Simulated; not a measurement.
# Magnetic order in a calculation of RbFeS₂

RbFeS₂ in the orthorhombic space group Immm. Collinear spins, r²SCAN+U. Red arrows stand for moments up, blue ones for moments down; the arrows' direction in space is only a way to draw them. Other atoms are drawn small. Thin lines mark a cell that repeats in the calculation.

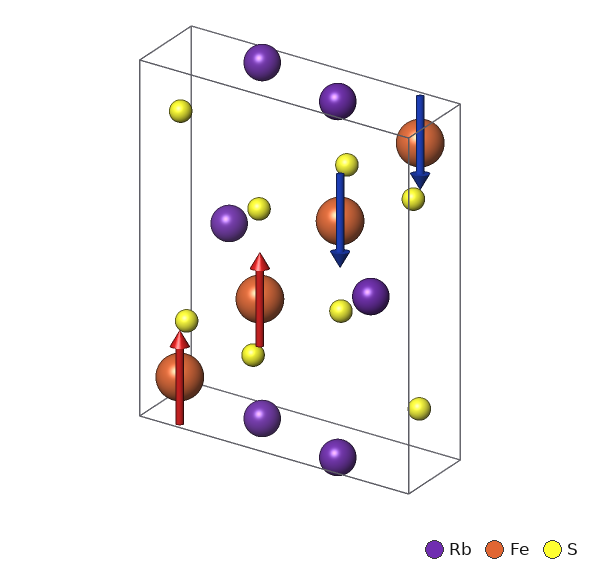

The Fe atoms carry 3.43 μB each, as the program attributes them to the atoms. Weaker moments, up to 0.24 μB on S, have no arrow. Counted once each, as many moments point up as down, so the order is antiferromagnetic. Seen from any one Fe atom, of the 2 Fe at 2.67 Å, 1 is parallel and 1 antiparallel; both Fe at 5.35 Å are antiparallel; of the 4 Fe at 6.70 Å, 2 are parallel and 2 antiparallel. One run doesn't tell whether another order has a lower energy.

The run (SCF, r2SCAN+U, spin-polarised, RbFeS2, 16 atoms, k-mesh 6×6×3, cutoff 500 eV) took 80 s on 4 threads of Arm Neoverse V2, shared host.
